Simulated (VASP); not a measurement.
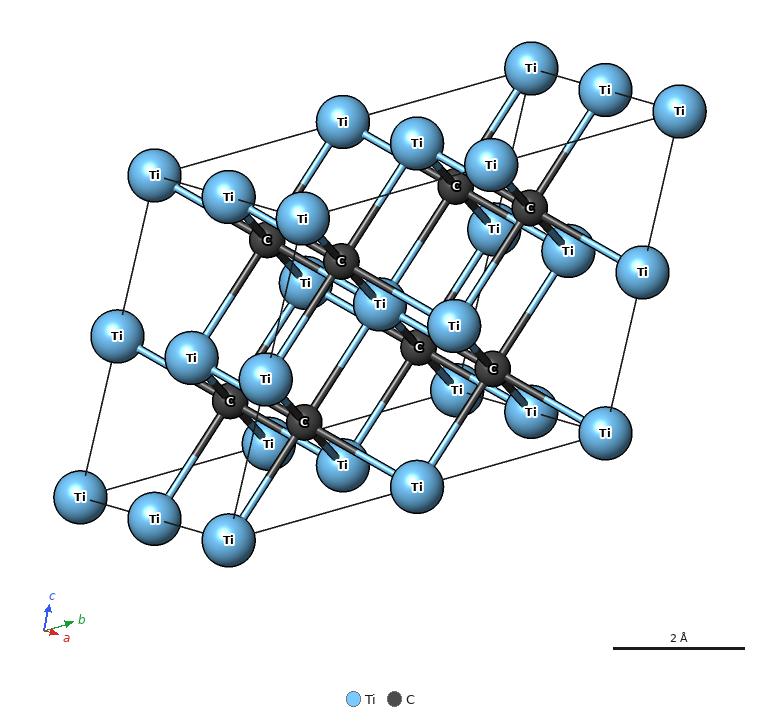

The input geometry (ball-and-stick view of the cell of the calculation, seen slightly off an axis). Near neighbours in the crystal (not all of them lie inside the picture): Ti has 6 C at 2.16 Å; C has 6 Ti at 2.16 Å.

**Core levels calculation of TiC (part 1 of 2)**

System: TiC (Fm-3m, 16 atoms in the cell).
Method: Kohn-Sham DFT of a periodic cell, PBE, VASP PAW PBE potentials, recommended, no spin polarisation (VASP 6.6.1).

The structure derives from an entry of the Crystallography Open Database.

INCAR
```
SYSTEM = TiC
ALGO = Normal ; CLL = 1
CLN = 2 ; CLNT = 1
CLZ = 1 ; EDIFF = 1E-6
ENCUT = 520 ; GGA = PE
ICORELEVEL = 2 ; ISIF = 2
ISMEAR = 1 ; KPAR = 4
LASPH = .True. ; LCHARG = .False.
LREAL = .False. ; LWAVE = .False.
NELECT = 129.0 ; NELM = 60
PREC = Accurate ; SIGMA = 0.1
```

KPOINTS
```
k-points
0
Gamma
  6 6 6
  0 0 0
```

POSCAR
```
TiC
1.0
    0.0000000000      4.3186000000      4.3186000000
    4.3186000000      0.0000000000      4.3186000000
    4.3186000000      4.3186000000      0.0000000000
Ti Ti C
1 7 8
Direct
    0.0000000000      0.0000000000      0.0000000000
    0.0000000000      0.0000000000      0.5000000000
    0.0000000000      0.5000000000      0.0000000000
    0.0000000000      0.5000000000      0.5000000000
    0.5000000000      0.0000000000      0.0000000000
    0.5000000000      0.0000000000      0.5000000000
    0.5000000000      0.5000000000      0.0000000000
    0.5000000000      0.5000000000      0.5000000000
    0.2500000000      0.2500000000      0.2500000000
    0.2500000000      0.2500000000      0.7500000000
    0.2500000000      0.7500000000      0.2500000000
    0.2500000000      0.7500000000      0.7500000000
    0.7500000000      0.2500000000      0.2500000000
    0.7500000000      0.2500000000      0.7500000000
    0.7500000000      0.7500000000      0.2500000000
    0.7500000000      0.7500000000      0.7500000000
```

Machine: 4 threads of Intel Xeon (Sapphire Rapids), 192 GiB of memory available, shared host.

Launch command:
```bash
cat potpaw_PBE.64/Ti_sv/POTCAR potpaw_PBE.64/Ti_sv/POTCAR potpaw_PBE.64/C/POTCAR > POTCAR
mpirun -np 4 vasp_std > vasp.out
```

OSZICAR
```
N       E                     dE             d eps       ncg     rms          rms(c)
DAV:   1     0.164283046215E+04    0.16428E+04   -0.61060E+04  2464   0.208E+03
DAV:   2    -0.102805943366E+03   -0.17456E+04   -0.16963E+04  2464   0.660E+02
DAV:   3    -0.411285784627E+03   -0.30848E+03   -0.29585E+03  3416   0.233E+02
DAV:   4    -0.446414153939E+03   -0.35128E+02   -0.34493E+02  3480   0.750E+01
DAV:   5    -0.448562206409E+03   -0.21481E+01   -0.21453E+01  3680   0.164E+01    0.517E+01
DAV:   6    -0.416243310139E+03    0.32319E+02   -0.43746E+02  3415   0.117E+02    0.286E+01
DAV:   7    -0.407177772490E+03    0.90655E+01   -0.17445E+02  3440   0.573E+01    0.154E+01
DAV:   8    -0.405684436259E+03    0.14933E+01   -0.14003E+01  3408   0.141E+01    0.118E+01
DAV:   9    -0.405266295022E+03    0.41814E+00   -0.63378E+00  3512   0.104E+01    0.666E+00
DAV:  10    -0.406528907621E+03   -0.12626E+01   -0.90040E+00  3185   0.129E+01    0.127E+01
DAV:  11    -0.405130361902E+03    0.13985E+01   -0.91323E+00  3369   0.140E+01    0.227E+00
DAV:  12    -0.405163521276E+03   -0.33159E-01   -0.65423E-01  3256   0.364E+00    0.202E+00
DAV:  13    -0.405154324703E+03    0.91966E-02   -0.85150E-02  3299   0.169E+00    0.189E+00
DAV:  14    -0.405111543719E+03    0.42781E-01   -0.18773E-01  3184   0.218E+00    0.507E-01
DAV:  15    -0.405111211225E+03    0.33249E-03   -0.10739E-02  3440   0.502E-01    0.383E-01
DAV:  16    -0.405110873069E+03    0.33816E-03   -0.33948E-03  3440   0.225E-01    0.261E-01
DAV:  17    -0.405110436027E+03    0.43704E-03   -0.11849E-03  3304   0.251E-01    0.138E-01
DAV:  18    -0.405110384618E+03    0.51409E-04   -0.35241E-04  3200   0.109E-01    0.384E-02
DAV:  19    -0.405110382888E+03    0.17303E-05   -0.10082E-04  3704   0.456E-02    0.171E-02
DAV:  20    -0.405110383389E+03   -0.50073E-06   -0.10187E-05  2728   0.155E-02    0.152E-02
DAV:  21    -0.405110383185E+03    0.20338E-06   -0.73678E-06  2888   0.143E-02
   1 F= -.40511038E+03 E0= -.40511035E+03  d E =-.881986E-04
```

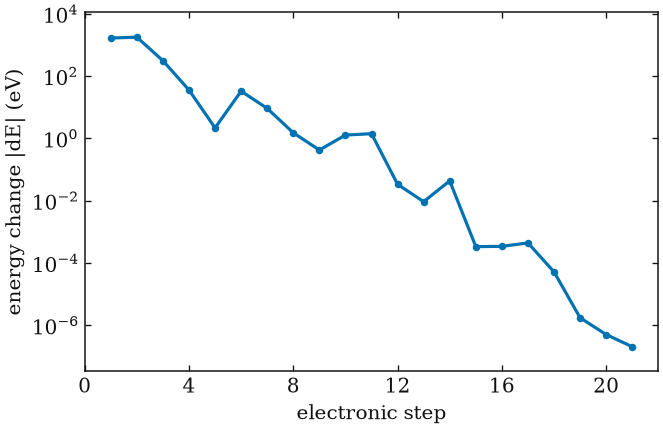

Convergence of the self-consistent field: energy change |dE| against the electronic step. It takes 21 electronic steps. The density is held fixed in the first few steps, and dE rises again when its update begins.

Parts of OUTCAR
```
SYSTEM = TiC
   EDIFF = 1E-6
   ENCUT = 520
   GGA = PE
   ISIF = 2
   ISMEAR = 1
   LASPH = .True.
   LREAL = .False.
   NELECT = 129.0
   NELM = 60
   PREC = Accurate

 ion  position               nearest neighbor table
   1  0.000  0.000  0.000-  10 2.16  11 2.16  12 2.16  13 2.16  14 2.16  15 2.16
   2  0.000  0.000  0.500-   9 2.16  11 2.16  12 2.16  13 2.16  14 2.16  16 2.16
   3  0.000  0.500  0.000-   9 2.16  10 2.16  12 2.16  13 2.16  15 2.16  16 2.16
   4  0.000  0.500  0.500-   9 2.16  10 2.16  11 2.16  14 2.16  15 2.16  16 2.16
   5  0.500  0.000  0.000-   9 2.16  10 2.16  11 2.16  14 2.16  15 2.16  16 2.16
   6  0.500  0.000  0.500-   9 2.16  10 2.16  12 2.16  13 2.16  15 2.16  16 2.16
   7  0.500  0.500  0.000-   9 2.16  11 2.16  12 2.16  13 2.16  14 2.16  16 2.16
   8  0.500  0.500  0.500-  10 2.16  11 2.16  12 2.16  13 2.16  14 2.16  15 2.16
   9  0.250  0.250  0.250-   2 2.16   3 2.16   4 2.16   5 2.16   6 2.16   7 2.16
  10  0.250  0.250  0.750-   1 2.16   3 2.16   4 2.16   5 2.16   6 2.16   8 2.16
  11  0.250  0.750  0.250-   1 2.16   2 2.16   4 2.16   5 2.16   7 2.16   8 2.16
  12  0.250  0.750  0.750-   1 2.16   2 2.16   3 2.16   6 2.16   7 2.16   8 2.16
  13  0.750  0.250  0.250-   1 2.16   2 2.16   3 2.16   6 2.16   7 2.16   8 2.16
  14  0.750  0.250  0.750-   1 2.16   2 2.16   4 2.16   5 2.16   7 2.16   8 2.16
  15  0.750  0.750  0.250-   1 2.16   3 2.16   4 2.16   5 2.16   6 2.16   8 2.16
  16  0.750  0.750  0.750-   2 2.16   3 2.16   4 2.16   5 2.16   6 2.16   7 2.16

  LATTYP: Found a face centered cubic cell.
 ALAT       =     8.6372000000

  Lattice vectors:

 A1 = (   0.0000000000,   4.3186000000,   4.3186000000)
 A2 = (   4.3186000000,   0.0000000000,   4.3186000000)
 A3 = (   4.3186000000,   4.3186000000,   0.0000000000)

Analysis of symmetry for initial positions (statically):
=====================================================================
 Subroutine PRICEL returns:
 Original cell was already a primitive cell.

 Routine SETGRP: Setting up the symmetry group for a
 face centered cubic supercell.

 Subroutine GETGRP returns: Found 48 space group operations
 (whereof 48 operations were pure point group operations)
 out of a pool of 48 trial point group operations.

The static configuration has the point symmetry O_h .

Analysis of symmetry for dynamics (positions and initial velocities):
=====================================================================
 Subroutine PRICEL returns:
 Original cell was already a primitive cell.

 Routine SETGRP: Setting up the symmetry group for a
 face centered cubic supercell.

 Subroutine GETGRP returns: Found 48 space group operations
 (whereof 48 operations were pure point group operations)
 out of a pool of 48 trial point group operations.

The dynamic configuration has the point symmetry O_h .

 Subroutine INISYM returns: Found 48 space group operations
 (whereof 48 operations are pure point group operations),
 and found     1 'primitive' translations

----------------------------------------------------------------------------------------

                                     Primitive cell

  volume of cell :     161.0864

  direct lattice vectors                    reciprocal lattice vectors
     0.000000000  4.318600000  4.318600000    -0.115778261  0.115778261  0.115778261
     4.318600000  0.000000000  4.318600000     0.115778261 -0.115778261  0.115778261
     4.318600000  4.318600000  0.000000000     0.115778261  0.115778261 -0.115778261

  length of vectors
     6.107422690  6.107422690  6.107422690     0.200533831  0.200533831  0.200533831

  position of ions in fractional coordinates (direct lattice)
     0.000000000  0.000000000  0.000000000
     0.000000000  0.000000000  0.500000000
     0.000000000  0.500000000  0.000000000
     0.000000000  0.500000000  0.500000000
     0.500000000  0.000000000  0.000000000
     0.500000000  0.000000000  0.500000000
     0.500000000  0.500000000  0.000000000
     0.500000000  0.500000000  0.500000000
     0.250000000  0.250000000  0.250000000
     0.250000000  0.250000000  0.750000000
     0.250000000  0.750000000  0.250000000
     0.250000000  0.750000000  0.750000000
     0.750000000  0.250000000  0.250000000
     0.750000000  0.250000000  0.750000000
     0.750000000  0.750000000  0.250000000
     0.750000000  0.750000000  0.750000000

  ion indices of the primitive-cell ions
   primitive index   ion index
                 1           1
                 2           2
                 3           3
                 4           4
                 5           5
                 6           6
                 7           7
                 8           8
                 9           9
                10          10
                11          11
                12          12
                13          13
                14          14
                15          15
                16          16

----------------------------------------------------------------------------------------

 KPOINTS: k-points

Automatic generation of k-mesh.
 Grid dimensions read from file:
 generate k-points for:    6    6    6

 Generating k-lattice:

  Cartesian coordinates                     Fractional coordinates (reciprocal lattice)
    -0.019296377  0.019296377  0.019296377     0.166666667  0.000000000  0.000000000
     0.019296377 -0.019296377  0.019296377     0.000000000  0.166666667  0.000000000
     0.019296377  0.019296377 -0.019296377     0.000000000  0.000000000  0.166666667

  Length of vectors
     0.033422305  0.033422305  0.033422305

  Shift w.r.t. Gamma in fractional coordinates (k-lattice)
     0.000000000  0.000000000  0.000000000

 Subroutine IBZKPT returns following result:
 ===========================================

 Found     16 irreducible k-points:

 Following reciprocal coordinates:
            Coordinates               Weight
  0.000000  0.000000  0.000000      1.000000
  0.166667  0.000000  0.000000      8.000000
  0.333333  0.000000  0.000000      8.000000
  0.500000  0.000000  0.000000      4.000000
  0.166667  0.166667  0.000000      6.000000
  0.333333  0.166667  0.000000     24.000000
  0.500000  0.166667  0.000000     24.000000
 -0.333333  0.166667  0.000000     24.000000
 -0.166667  0.166667  0.000000     12.000000
  0.333333  0.333333  0.000000      6.000000
  0.500000  0.333333  0.000000     24.000000
 -0.333333  0.333333  0.000000     12.000000
  0.500000  0.500000  0.000000      3.000000
  0.500000  0.333333  0.166667     24.000000
 -0.333333  0.333333  0.166667     24.000000
 -0.333333  0.500000  0.166667     12.000000
   k-points           NKPTS =     16   k-points in BZ     NKDIM =     16   number of bands    NBANDS=     77
   number of dos      NEDOS =    301   number of ions     NIONS =     16
   total plane-waves  NPLWV = 110592
   dimension x,y,z NGX =    48 NGY =   48 NGZ =   48
   dimension x,y,z NGXF=    96 NGYF=   96 NGZF=   96
   ions per type =               1   7   8
   NGX,Y,Z   is equivalent  to a cutoff of  13.07, 13.07, 13.07 a.u.
   NGXF,Y,Z  is equivalent  to a cutoff of  26.13, 26.13, 26.13 a.u.
 SYSTEM =  TiC
   PREC   = accura    normal or accurate (medium, high low for compatibility)
   ISTART =      0    job   : 0-new  1-cont  2-samecut
   ICHARG =      2    charge: 1-file 2-atom 10-const
   ISPIN  =      1    spin polarized calculation?
   LNONCOLLINEAR =      F non collinear calculations
   LSORBIT =      F    spin-orbit coupling
   LASPH  =      T    aspherical Exc in radial PAW
   ENCUT  =  520.0 eV  38.22 Ry    6.18 a.u.  11.36 11.36 11.36*2*pi/ulx,y,z
   NELM   =     60;   NELMIN=  2; NELMDL= -5     # of ELM steps
   EDIFF  = 0.1E-05   stopping-criterion for ELM
   LREAL  =      F    real-space projection
   EDIFFG = 0.1E-04   stopping-criterion for IOM
   NSW    =      0    number of steps for IOM
   IBRION =     -1    ionic relax: 0-MD 1-quasi-New 2-CG
   NFREE  =      0    steps in history (QN), initial steepest desc. (CG)
   ISIF   =      2    stress and relaxation
   ISYM   =      2    0-nonsym 1-usesym 2-fastsym
   POTIM  = 0.5000    time-step for ionic-motion
   TEBEG  =    0.0;   TEEND  =   0.0 temperature during run
   PSTRESS=    0.0 pullay stress
   NELECT =     129.0000    total number of electrons
   NUPDOWN=      -1.0000    fix difference up-down
   EMIN   =  10.00;   EMAX   =-10.00  energy-range for DOS
   EFERMI =   0.00;   METHOD = LEGACY
   ISMEAR =     1;   SIGMA  =   0.10  broadening in eV -4-tet -1-fermi 0-gaus
   EFERMI_NEDOS =   21; number of points for ismear=-14 and -15
   IALGO  =     38    algorithm
   IMIX   =      4    mixing-type and parameters
     AMIX     =   0.40;   BMIX     =  1.00
     AMIX_MAG =   1.60;   BMIX_MAG =  1.00
  volume/ion in A,a.u.               =      10.07        67.94
  Fermi-wavevector in a.u.,A,eV,Ry     =   1.520262  2.872878 31.445735  2.311196
  Thomas-Fermi vector in A             =   2.629136
   LORBIT       =      0    0 simple, 1 ext, 2 COOP (PROOUT), +10 PAW based schemes
   GGA     = PE    functional components
   LHFCALC =     F    Hartree Fock is set to
   AEXX    =    0.0000 exact exchange contribution
   IVDW    =     0    specifies the selected vdW correction
   LEPSILON=     F    determine dielectric tensor
   LRPA    =     F    only Hartree local field effects (RPA)
 non-spin polarized calculation
 Methfessel and Paxton  Order N= 1 SIGMA  =   0.10
  energy-cutoff  :      520.00
  volume of cell :      161.09
 maximum number of plane-waves:      4361
 NGX is ok and might be reduce to    48
   NGX = 23   NGY = 23   NGZ = 23

 number of electron     129.0000013 magnetization

 Free energy of the ion-electron system (eV)
  ---------------------------------------------------
  ext. energy  EPLUGINS =         0.00000000
  ---------------------------------------------------
  free energy    TOTEN  =      -405.11038319 eV

  energy without entropy =     -405.11029499  energy(sigma->0) =     -405.11035379

 the core state eigenenergies are
   1-  1s  -4927.5895  2s   -559.4346  2p   -471.9206
   2-  1s  -4852.8963  2s   -521.7132  2p   -428.9842
   3-  1s  -4852.8963  2s   -521.7132  2p   -428.9842
   4-  1s  -4852.8963  2s   -521.7132  2p   -428.9842
   5-  1s  -4852.8963  2s   -521.7132  2p   -428.9842
   6-  1s  -4852.8963  2s   -521.7132  2p   -428.9842
   7-  1s  -4852.8963  2s   -521.7132  2p   -428.9842
   8-  1s  -4852.9618  2s   -521.7653  2p   -429.0377
   9-  1s   -255.0682
  10-  1s   -255.3871
  11-  1s   -255.3871
  12-  1s   -255.3871
  13-  1s   -255.3871
  14-  1s   -255.3871
  15-  1s   -255.3871
  16-  1s   -255.0682

 E-fermi :   9.6035     XC(G=0): -12.7464     alpha+bet :-19.0679

 val. band max:        9.5951157435   @ k =   0.5000   0.3333   0.0000
 cond. band min:       9.6412270519   @ k =   0.1667   0.1667   0.0000
 fundamental gap:      0.0461113084
 Fermi energy:         9.6035180534

 k-point     1 :       0.0000    0.0000    0.0000
  band No.  band energies     occupation
      1     -51.4483      2.00000
      2     -47.1569      2.00000
      3     -47.0951      2.00000
      4     -47.0752      2.00000
      5     -47.0752      2.00000
      6     -47.0752      2.00000
      7     -47.0502      2.00000
      8     -47.0502      2.00000
      9     -27.3227      2.00000
     10     -27.3227      2.00000
     11     -27.3227      2.00000
     12     -23.6712      2.00000
     13     -23.6712      2.00000
     14     -23.6712      2.00000
     15     -23.6676      2.00000
     16     -23.5364      2.00000
     17     -23.5364      2.00000
     18     -23.5364      2.00000
     19     -23.3505      2.00000
     20     -23.3505      2.00000
     21     -23.3505      2.00000
     22     -23.3125      2.00000
     23     -23.3125      2.00000
     24     -23.3125      2.00000
     25     -23.2262      2.00000
     26     -23.2262      2.00000
     27     -23.2262      2.00000
     28     -23.2060      2.00000
     29     -23.2060      2.00000
     30     -23.1905      2.00000
     31     -23.1905      2.00000
     32     -23.1905      2.00000
     33      -3.0391      2.00000
     34      -0.7658      2.00000
     35      -0.7658      2.00000
     36      -0.6852      2.00000
     37       0.4093      2.00000
     38       0.4093      2.00000
     39       0.4093      2.00000
     40       0.5836      2.00000
     41       3.4917      2.00000
     42       3.5356      2.00000
     43       3.5356      2.00000
     44       3.5356      2.00000
     45       5.9342      2.00000
     46       5.9342      2.00000
     47       5.9342      2.00000
     48       6.2541      2.00000
     49       6.2541      2.00000
     50       6.4582      2.00000
     51       6.4582      2.00000
     52       6.4582      2.00000
     53       6.4941      2.00000
     54       6.4941      2.00000
     55       6.4941      2.00000
     56       7.6398      2.00000
     57       7.6398      2.00000
     58       7.6398      2.00000
     59       9.3434      2.00145
     60       9.3434      2.00145
     61       9.3434      2.00145
     62       9.3727      2.00523
     63       9.3727      2.00523
     64       9.3727      2.00523
     65       9.8025     -0.01651
     66       9.8025     -0.01651
     67       9.8025     -0.01651
     68      10.6993     -0.00000
     69      10.6993     -0.00000
     70      11.0907     -0.00000
     71      11.0907     -0.00000
     72      11.0907     -0.00000
     73      11.3970     -0.00000
     74      11.3970     -0.00000
     75      11.3970     -0.00000
     76      11.7602      0.00000
```

The VASP run behind this (16 atoms in its input) took 95 s of wall time on 4 MPI ranks of Intel Xeon Platinum 8488C (Sapphire Rapids). The machine was shared, so the time is rough.
